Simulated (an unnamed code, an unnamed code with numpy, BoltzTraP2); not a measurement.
# Carriers in MoSe2, part 2 of 3

Aim: where do the bands of MoSe2 have their extrema, how heavy are electrons and holes, and what Seebeck coefficient follows?

unnamed code; DFT PBE, scalar-relativistic, plane waves, PAW.

So far. Step 4 (Band mesh and path): The path shows an indirect gap of 0.84 eV (valence top at Γ, conduction bottom between K and Γ). The least direct gap is 1.44 eV. Step 7 (Effective masses): The refined gap is 0.806 eV, 108 meV under the value on the ground-state mesh, which misses an extremum.

The database entry behind the starting cell has ideal inner coordinates that were not refined, so it need not match the best structure at ambient conditions.

## Step 8: Transport from the interpolated bands

The bands are interpolated by star functions and summed on a fine mesh. With rigid bands and one relaxation time τ, the Seebeck coefficient is free of τ and the conductivities scale with it.

This step: DFT PBE, scalar-relativistic, plane waves, PAW (unnamed code with numpy post-processing).

This step gave:

* hole density-of-states mass at 300 K: 1.08 m_e, all valleys
* electron density-of-states mass at 300 K: 2.15 m_e, all valleys; rough where light
* gap used: 0.8065 eV

Rigid bands, constant relaxation time; rows that the mesh does not resolve are left out; y agrees with x. Transport, by row, the first 40 of 48 rows:

```
T (K)  doping (cm^-3, + holes)  mu - E_VBM (eV)  S x (uV/K)  S z (uV/K)  sigma/tau x (1/(Ω m s))  sigma/tau z (1/(Ω m s))  kappa_e/tau x (W/(m K s))  kappa_e/tau z (W/(m K s))  S² sigma/tau x (W/(m K² s))  S² sigma/tau z (W/(m K² s))  R_H, B along z (cm³/C)  Lorenz number (1e-8 V²/K²)  conductivity mass (m_e)  minority/majority carriers  mean S with tau ~ 1/DOS (uV/K)
  300                 -1.00e21            0.982       -51.6       -60.2                  3.92e19                  6.22e19                    2.68e14                    4.17e14                      1.05e11                      2.25e11                -0.00602                        2.26                    0.601                    9.00e-19                             -30
  300                 -3.00e20           0.8774        -111      -129.4                  1.32e19                  1.72e19                    7.96e13                    1.08e14                      1.62e11                      2.88e11                 -0.0202                        2.04                    0.582                    1.70e-16                           -88.7
  300                 -1.00e20           0.8249      -189.4      -212.9                  4.55e18                  5.28e18                    2.51e13                    3.15e13                      1.63e11                      2.39e11                 -0.0607                        1.89                    0.588                    3.90e-15                          -163.8
  300                 -3.00e19           0.7851      -287.1        -313                  1.38e18                  1.51e18                    7.27e12                    8.89e12                      1.14e11                      1.48e11                  -0.202                        1.82                    0.592                    6.10e-14                          -259.2
  300                 -1.00e19           0.7542      -380.1      -406.7                  4.63e17                  4.98e17                    2.40e12                    2.91e12                      6.68e10                      8.23e10                  -0.606                         1.8                    0.594                    6.00e-13                          -351.3
  300                 -3.00e18           0.7222      -483.2      -510.1                  1.39e17                  1.48e17                    7.16e11                    8.65e11                      3.25e10                      3.86e10                   -2.02                         1.8                    0.595                    6.90e-12                          -454.1
  300                 -1.00e18           0.6936      -577.7      -604.6                  4.64e16                  4.94e16                    2.38e11                    2.88e11                      1.55e10                      1.81e10                   -6.06                        1.79                    0.595                    6.30e-11                          -548.5
  300                 -1.00e17           0.6339        -776        -803                  4.64e15                  4.94e15                    2.38e10                    2.88e10                       2.79e9                       3.18e9                   -60.6                        1.79                    0.595                     6.30e-9                          -746.8
  300                  1.00e17           0.1458       683.8       693.7                  3.44e15                  2.56e15                    1.84e10                    1.20e10                       1.61e9                       1.23e9                    62.5                        1.73                    0.896                     6.30e-9                           652.8
  300                  1.00e18           0.0859       485.6       495.2                  3.44e16                  2.56e16                    1.85e11                    1.21e11                       8.10e9                       6.29e9                    6.25                        1.73                    0.896                    6.20e-11                           454.6
  300                  3.00e18           0.0568       391.4       400.5                  1.03e17                  7.73e16                    5.58e11                    3.65e11                      1.58e10                      1.24e10                    2.08                        1.74                    0.895                    6.70e-12                           360.4
  300                  1.00e19            0.023       289.3       296.6                  3.43e17                  2.61e17                    1.89e12                    1.24e12                      2.87e10                      2.29e10                   0.626                        1.77                    0.892                    5.50e-13                           258.2
  300                  3.00e19          -0.0131       199.7       202.3                  1.03e18                  8.03e17                    5.94e12                    3.94e12                      4.10e10                      3.28e10                   0.209                        1.84                    0.887                    4.50e-14                             168
  300                  1.00e20          -0.0707       114.6       103.5                  3.40e18                  2.70e18                    2.20e13                    1.46e13                      4.47e10                      2.89e10                  0.0628                        2.06                     0.89                    1.50e-15                            78.6
  300                  3.00e20          -0.1618        67.8        47.8                  9.84e18                  6.10e18                    7.17e13                    4.89e13                      4.52e10                      1.40e10                  0.0212                        2.49                    0.983                    1.40e-17                            19.6
  300                  1.00e21          -0.3131        50.5        53.2                  3.13e19                  2.05e19                    2.34e14                    1.41e14                      7.99e10                      5.80e10                 0.00632                        2.44                     1.02                    1.20e-20                             6.8
  600                 -1.00e21           0.9663      -101.9        -110                  3.70e19                  5.86e19                    4.67e14                    6.95e14                      3.84e11                      7.09e11                -0.00601                        2.05                    0.638                    5.70e-10                           -58.7
  600                 -3.00e20           0.8498      -181.1      -198.7                  1.23e19                  1.75e19                    1.37e14                    1.94e14                      4.02e11                      6.91e11                 -0.0203                        1.85                    0.603                     1.80e-8                          -144.8
  600                 -1.00e20           0.7758      -268.5      -289.6                  4.21e18                  5.70e18                    4.45e13                    6.18e13                      3.04e11                      4.78e11                 -0.0609                        1.78                    0.599                     2.30e-7                          -232.9
  600                 -3.00e19           0.7074      -369.8      -392.1                  1.28e18                  1.69e18                    1.32e13                    1.82e13                      1.75e11                      2.60e11                  -0.203                        1.75                    0.598                     2.80e-6                          -334.1
  600                 -1.00e19           0.6488      -463.7      -486.5                  4.27e17                  5.61e17                    4.40e12                    6.04e12                      9.17e10                      1.33e11                  -0.609                        1.75                    0.598                     2.60e-5                            -428
  600                 -3.00e18            0.586      -566.8      -589.9                  1.28e17                  1.68e17                    1.37e12                    1.84e12                      4.12e10                      5.85e10                   -2.03                         1.8                    0.598                     3.00e-4                          -530.6
  600                 -1.00e18           0.5291      -657.9      -682.5                  4.29e16                  5.62e16                    6.04e11                    7.25e11                      1.86e10                      2.62e10                   -6.04                        2.27                    0.597                      0.0027                          -617.2
  600                 -1.00e17           0.4201        -626      -737.3                  5.94e15                  7.36e15                    1.25e12                    1.01e12                       2.33e9                       4.00e9                     -34                        30.5                        -                        0.18                            -372
  600                  1.00e17           0.3314       437.3       237.4                  5.03e15                  4.21e15                    1.47e12                    1.67e12                       9.61e8                       2.38e8                    24.5                        53.9                        -                        0.18                           566.6
  600                  1.00e18           0.2222         577       559.1                  3.37e16                  2.47e16                    6.44e11                    5.48e11                      1.12e10                       7.72e9                    6.21                        3.32                    0.919                      0.0026                           521.3
  600                  3.00e18            0.165       488.1       474.2                  1.01e17                  7.35e16                    1.37e12                    9.05e11                      2.40e10                      1.65e10                     2.1                        2.21                    0.923                     2.90e-4                             429
  600                  1.00e19           0.1009         386       372.1                  3.35e17                  2.44e17                    4.38e12                    2.76e12                      4.99e10                      3.38e10                    0.63                         2.1                    0.924                     2.50e-5                             326
  600                  3.00e19           0.0388       294.5       279.2                  1.00e18                  7.28e17                    1.33e13                    8.40e12                      8.70e10                      5.67e10                    0.21                        2.13                    0.928                     2.60e-6                           232.8
  600                  1.00e20           -0.041       201.9       183.6                  3.31e18                  2.33e18                    4.63e13                    2.99e13                      1.35e11                      7.87e10                  0.0632                        2.28                    0.944                     1.60e-7                           134.9
  600                  3.00e20          -0.1404       137.3       124.1                  9.67e18                  6.14e18                    1.46e14                    9.37e13                      1.82e11                      9.46e10                  0.0211                        2.52                    0.995                     8.00e-9                              61
  600                  1.00e21          -0.2933        97.6        86.7                  3.06e19                  1.88e19                    4.62e14                    2.24e14                      2.92e11                      1.41e11                 0.00623                        2.39                     1.06                    1.20e-10                            18.3
  900                 -1.00e21           0.9356      -145.3        -151                  3.36e19                  5.31e19                    5.76e14                    8.59e14                      7.10e11                      1.21e12                -0.00603                        1.86                    0.702                     8.40e-7                           -86.9
  900                 -3.00e20           0.8024      -232.3      -244.6                  1.11e19                  1.66e19                    1.77e14                    2.55e14                      5.97e11                      9.91e11                 -0.0204                        1.75                    0.655                     1.60e-5                          -181.6
  900                 -1.00e20           0.7045      -321.8      -336.6                  3.79e18                  5.53e18                    5.98e13                    8.44e13                      3.93e11                      6.27e11                 -0.0614                        1.73                    0.644                     1.60e-4                            -273
  900                 -3.00e19           0.6067      -421.7      -438.5                  1.15e18                  1.66e18                    2.07e13                    2.70e13                      2.05e11                      3.20e11                  -0.203                        1.92                     0.64                      0.0019                          -371.6
  900                 -1.00e19           0.5213      -497.9      -523.8                  3.96e17                  5.66e17                    1.49e13                    1.44e13                      9.82e10                      1.55e11                   -0.58                        3.62                    0.633                       0.017                          -432.6
  900                 -3.00e18           0.4383      -464.3      -553.3                  1.51e17                  2.05e17                    2.56e13                    1.94e13                      3.26e10                      6.27e10                   -1.25                        15.5                        -                        0.15                          -311.9
  900                 -1.00e18           0.3918      -278.5      -466.6                  1.04e17                  1.27e17                    3.55e13                    2.84e13                       8.07e9                      2.76e10                   -1.06                          33                        -                        0.48                           -57.1
  900                 -1.00e17           0.3663      -107.8      -352.6                  9.49e16                  1.05e17                    3.87e13                    3.36e13                       1.10e9                      1.30e10                  -0.463                        41.9                        -                        0.93                           106.2
```

Mean of the diagonal. Seebeck coefficient against p-type doping:

```
p-type doping (cm^-3)  300 K (μV/K)  600 K (μV/K)  900 K (μV/K)
               1.0e17           687           371          -150
               1.0e18           489           571          30.9
               3.0e18           394           483           295
               1.0e19           292           381           417
               3.0e19           201           289           358
               1.0e20           111           196           266
               3.0e20          61.1           133           192
               1.0e21          51.4            94           129
```

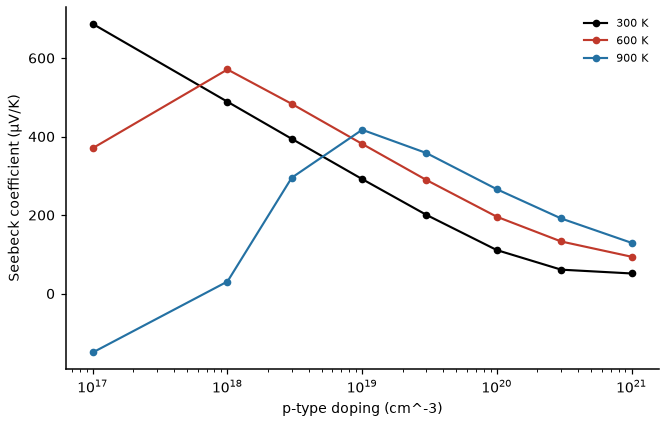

Seebeck coefficient against p-type doping.

The density of states has structure finer than the step of the table below, so its rows give means over 0.25 eV, whole bins alone (the curve runs from -1.5 to 2.3 eV). Peaks (eV: height): -1.460: 6.83, -1.100: 9.21, 1.580: 11.8, 1.920: 11.5, 2.200: 10.9.

The density of states by energy, zero at the valence-band maximum; means over each step:

```
energy (eV)  density of states (states/eV/cell)
      -1.25                                4.44
      -1.00                                6.54
      -0.75                                4.54
      -0.50                                2.43
      -0.25                               0.611
       0.00                              0.0924
       0.25                                   0
       0.50                                   0
       0.75                               0.122
       1.00                                1.10
       1.25                                3.76
       1.50                                6.40
       1.75                                8.05
       2.00                                8.39
```

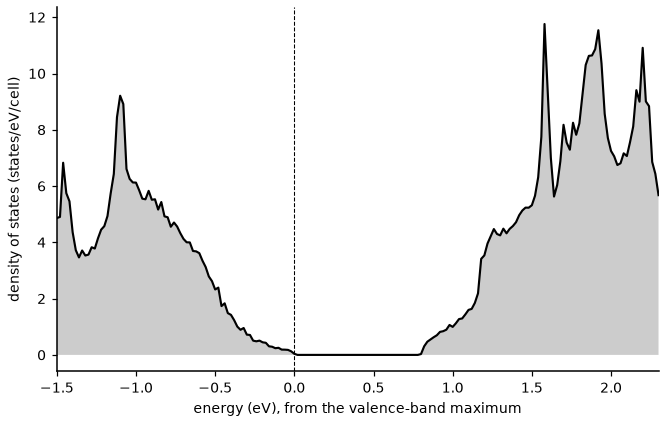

Density of states, plotted against energy.

The hot, lightly doped rows show conduction by both carriers. Its onset is set by the gap, which a semilocal level does not get right.

Settings: bands on 18×18×4 points, 759 star functions (5 a point), sums on 120×120×24; no shift of the gap.

The thermal density-of-states mass of electrons, 2.1 mₑ, differs from 1.8 mₑ from the curvature and the valley count: higher valleys or non-parabolic bands add states within kT.

Wall times in the study that this comes from, which may hold more runs than are used here (unnamed code, PBE, MoSe2, 6 atoms, cutoff 420 eV), all on 4 threads of Arm Neoverse V2, shared host:

| run | k-mesh | dense mesh | runs | wall time |
| --- | --- | --- | --- | --- |
| SCF | 6×6×2 | – | 1 | 4.2 s |
| relaxation of atoms | 9×9×2 | – | 1 | 10 s |
| SCF, dense-mesh levels and bands, from a saved state | 9×9×2 | 18×18×4 | 1 | 9.7 s |
| SCF and states at listed k-points, from a saved state | 9×9×2 | – | 3 | 2.5 to 13 s each |

(Part 2 of 3 ends here.)

[Launcher and loader lines and one remark on files are left out of these logs.]

[Logs are printed without paths, hosts, clocks, repeated set-up lines and the standing remarks that a program may print on its own settings, such as how far it seeks lower states.]

[Hosts, paths, dates, database ids (printed as entryN), source tags and the programs' standing remarks are cut or masked in the printed files.]
